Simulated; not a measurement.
# BGeH (singlet): correlated methods under varied settings at a displaced geometry (v1)

What do other methods and options give for BGeH (singlet) at this geometry, and how long do they take?

Computed with an electronic-structure code, Gaussian basis. Level: the settings change from run to run.

19 further runs of the same task are left out: 9 that didn't finish, 10 set aside as unsound or not needed.

## Step 1: The geometry

The geometry is a PBE0/def2-TZVP stationary point (not a proven minimum) with its atoms shifted at random (size 0.040 Å). No spin-orbit coupling is included. The filled d shell of Ge may be among the frozen orbitals whatever the setting's name suggests; the logs give the count.

3 atoms, charge 0, spin multiplicity 1.

Atoms are counted from 1 here; the program's logs count them from 0.

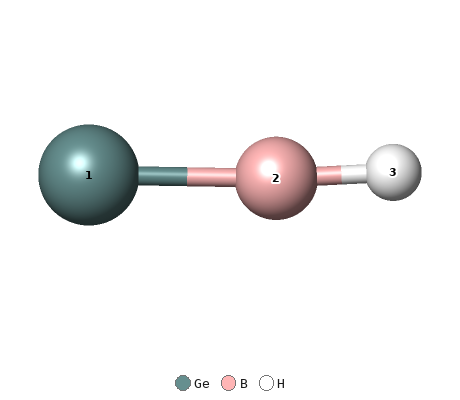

The structure; germanium teal, boron pink, hydrogen white; atoms are numbered from 1 in the order of the file.

## Step 2: NEVPT2(4,5)/cc-pVDZ

in.yaml

```yaml
crystal:
  periodic: [false, false, false]
  atoms:
    - {symbol: Ge, position_ang: [-0.015433, -0.009008, 1.726129]}
    - {symbol: B, position_ang: [-0.016266, -0.025151, -0.247834]}
    - {symbol: H, position_ang: [0.031698, 0.034159, -1.478296]}
basis:
  gaussian: {orbitals: cc-pVDZ}
correlation: {method: sc_nevpt2, electrons: outside_noble_gas, active_space: {window: {electrons: 4, orbitals: 5}}}
```

Started as:

```bash
$ dft run in.yaml --threads 1 --pin off --events-out ev --progress --plain --max-ram 2393MiB
```

Log (excerpt; [...] marks lines left out):

```text
Functional definition: HF
  name "HF"
  cite "Fock, Z. Phys. 61, 126 (1930) doi:10.1007/BF01340294"
  parent pbe
[...]
506 factors; integrals over basis functions are off by at most 9.7e-4 eV
[...]
mean field -57156.76782186 eV, -2100.4724752046 hartree, gradient 3.4e-8 eV, S^2 0.000000; 6 other end points of the search recorded, 0 dependent functions left out; unrestricted orbitals would lower it
reference -57156.76782186 eV, -2100.4724752046 hartree; 19, 19 occupied and 27, 27 virtual orbitals, 506 factors
state -57158.20638821 eV, -2100.5253415428 hartree
state -57158.20638821 eV, -2100.5253415428 hartree; corrected -57160.78307274 eV, -2100.6200329529 hartree
state -57158.08439123 eV, -2100.5208582365 hartree
state -57158.08439123 eV, -2100.5208582365 hartree; corrected -57160.80901924 eV, -2100.6209864692 hartree
state -57158.08439123 eV, -2100.5208582365 hartree; corrected -57160.80901924 eV, -2100.6209864692 hartree
state -57157.95144816 eV, -2100.5159726688 hartree
state -57157.95144816 eV, -2100.5159726688 hartree; corrected -57160.95378175 eV, -2100.6263063934 hartree
state -57157.95144816 eV, -2100.5159726688 hartree; corrected -57160.95378175 eV, -2100.6263063934 hartree
the orbitals are reached from a further start. From the first start the search ends at -57158.08420581 eV, -2100.5208514227 hartree
WARN: the results are in doubt because another end's mean lies 0.255 eV lower, and its corrected mean 0.171 eV higher
Total energy: -57160.95378175 eV, -2100.6263063934 hartree
In doubt: another end's mean lies 0.255 eV lower, and its corrected mean 0.171 eV higher
```

Wall time 14 s (1 thread of AMD EPYC, shared host).

From the report: 52 determinants; active occupations 1.95, 1.56, 0.36, 0.10, 0.03. The program marks this result as in doubt; its last lines say why.

## Step 3: CCSD(T)/6-31G*

in.yaml

```yaml
crystal:
  periodic: [false, false, false]
  atoms:
    - {symbol: Ge, position_ang: [-0.015433, -0.009008, 1.726129]}
    - {symbol: B, position_ang: [-0.016266, -0.025151, -0.247834]}
    - {symbol: H, position_ang: [0.031698, 0.034159, -1.478296]}
basis:
  gaussian: {orbitals: "6-31G*"}
magnetization: {spin_polarized: false}
hamiltonian: {xc: {name: r2SCAN}}
correlation: {method: ccsd_t, electrons: outside_noble_gas, diis_vectors: 4}
output: {forces: true}
```

The command is unchanged.

Log (excerpt; [...] marks lines left out):

```text
Functional definition: r2SCAN
  name "r2SCAN"
  cite "Furness, Kaplan, Ning, Perdew & Sun, J. Phys. Chem. Lett. 11, 8208 (2020) doi:10.1021/acs.jpclett.0c02405"
  cite "Furness, Kaplan, Ning, Perdew & Sun, J. Phys. Chem. Lett. 11, 9248 (2020) doi:10.1021/acs.jpclett.0c03077"
  parent r2scan
[...]
481 factors; integrals over basis functions are off by at most 7.2e-4 eV
[...]
mean field -57198.11548618 eV, -2101.9919738418 hartree, gradient 8.6e-10 eV, S^2 0.000000; 6 other end points of the search recorded, 0 dependent functions left out; unrestricted orbitals would lower it
unrestricted determinant -57150.55707074 eV, -2100.2442343109 hartree, S^2 1.0086
15 core orbitals not correlated: weight in the atoms' cores, before any rotation towards them, 0.999 or more for the frozen orbitals, at most 0.000 for the correlated occupied ones
reference -57149.19149183 eV, -2100.1940502113 hartree; 4, 4 occupied and 33, 33 virtual orbitals, 481 factors
second order -3.82272351 eV of doubles, -0.17796371 eV of singles
cycle   1  -4.40014551 eV  change   -4.0e-1 eV  update   7.7e-2
[...]
cycle   9  -4.70455338 eV  change   4.3e-10 eV  update  6.9e-10
perturbative correction -0.21375193 eV, -0.0078552386 hartree
[...]
Total energy: -57154.10979714 eV, -2100.3747945979 hartree
Atom 0 at    -0.015433    -0.009008     1.726129 Å, force    -0.018370    -0.023993     0.302594 eV/Å
Atom 1 at    -0.016266    -0.025151    -0.247834 Å, force     0.084151     0.111100    -1.228853 eV/Å
Atom 2 at     0.031698     0.034159    -1.478296 Å, force    -0.065781    -0.087107     0.926259 eV/Å
Dipole moment:    -0.007790    -0.012527    -0.182277 e Å
```

It took 34 s on 1 thread of AMD EPYC, shared host.

From the report: correlation -4.9183 eV; T1 0.014; largest double amplitude 0.18. The orbitals are Kohn-Sham ones, so correlation energy and T1 don't compare with those on Hartree-Fock orbitals.

## Step 4: CCSD on UHF/def2-mTZVP

in.yaml

```yaml
crystal:
  periodic: [false, false, false]
  atoms:
    - {symbol: Ge, position_ang: [-0.015433, -0.009008, 1.726129]}
    - {symbol: B, position_ang: [-0.016266, -0.025151, -0.247834]}
    - {symbol: H, position_ang: [0.031698, 0.034159, -1.478296]}
basis:
  gaussian: {orbitals: def2-mTZVP}
magnetization: {spin_polarized: true, initial_magnetization: 0}
correlation: {method: ccsd, electrons: outside_noble_gas}
```

The command is unchanged.

Log (excerpt; [...] marks lines left out):

```text
Functional definition: HF
  name "HF"
  cite "Fock, Z. Phys. 61, 126 (1930) doi:10.1007/BF01340294"
  parent pbe
[...]
548 factors; integrals over basis functions are off by at most 1.1e-3 eV
[...]
mean field -57158.39603759 eV, -2100.5323110291 hartree, gradient 1.1e-10 eV, S^2 1.007436; 28 other end points of the search recorded, 0 dependent functions left out
determinant -57158.39603759 eV, -2100.5323110291 hartree, with singles and doubles -57162.53161335 eV, -2100.6842906350 hartree
determinant -57157.72064917 eV, -2100.5074909626 hartree, with singles and doubles -57162.02008841 eV, -2100.6654924401 hartree
determinant -57157.71234277 eV, -2100.5071857078 hartree, with singles and doubles -57162.02712982 eV, -2100.6657512074 hartree
determinant -57157.70098297 eV, -2100.5067682431 hartree, with singles and doubles -57162.05856120 eV, -2100.6669062891 hartree
[...]
determinant -57157.70098297 eV, -2100.5067682431 hartree, with singles and doubles -57162.05434457 eV, -2100.6667513308 hartree
determinant -57157.58268553 eV, -2100.5024208920 hartree, with singles and doubles -57162.07862564 eV, -2100.6676436436 hartree
determinant -57157.58222437 eV, -2100.5024039450 hartree, with singles and doubles -57162.07836080 eV, -2100.6676339109 hartree
15 core orbitals not correlated: weight in the atoms' cores, before any rotation towards them, 0.999 or more for the frozen orbitals, at most 0.000 for the correlated occupied ones
reference -57158.39603759 eV, -2100.5323110291 hartree; 4, 4 occupied and 39, 39 virtual orbitals, 548 factors
second order -3.34401548 eV of doubles, -0.00000000 eV of singles
cycle   1  -4.13020071 eV  change   -2.1e-7 eV  update   3.1e-6
WARN: the results are in doubt because among natural orbitals full CI differs from the method by +0.399 eV
Total energy: -57162.52623830 eV, -2100.6840931056 hartree
In doubt: among natural orbitals full CI differs from the method by +0.399 eV
```

It took 1.7 min on 1 thread of AMD EPYC, shared host.

From the report: ⟨S²⟩ of the determinant 1.007 (pure singlet: 0.00); correlation -4.1302 eV; T1 0.017; largest double amplitude 0.15. The determinant is far from a pure spin state, so its energy mixes those of several spin states (harmless only where they are near-degenerate, as at dissociation). Mind the lines of doubt at the end of the log.

## Step 5: All runs side by side

 † marks a result that the program doubts.

| level | correlated | functions | energy (eV) | time |
| --- | --- | --- | --- | --- |
| NEVPT2(4,5)/cc-pVDZ † | outside noble gas | 46 | -57160.9538 | 14 s |
| CCSD(T)/6-31G* (on r2SCAN orbitals) | outside noble gas | 52 | -57154.1098 | 34 s |
| CCSD on UHF/def2-mTZVP † | outside noble gas | 58 | -57162.5262 | 1.7 min |

## Step 6: Results

| quantity | value |
| --- | --- |
| runs | 3 |
| quickest | NEVPT2(4,5)/cc-pVDZ †, 14 s |
| slowest | CCSD on UHF/def2-mTZVP †, 1.7 min |

**Reading.** Total energies in different bases, with other cores or another treatment of relativity can't be set against each other. CCSD on UHF/def2-mTZVP † took 7 times as long as NEVPT2(4,5)/cc-pVDZ †; the jobs differ in more than the method.
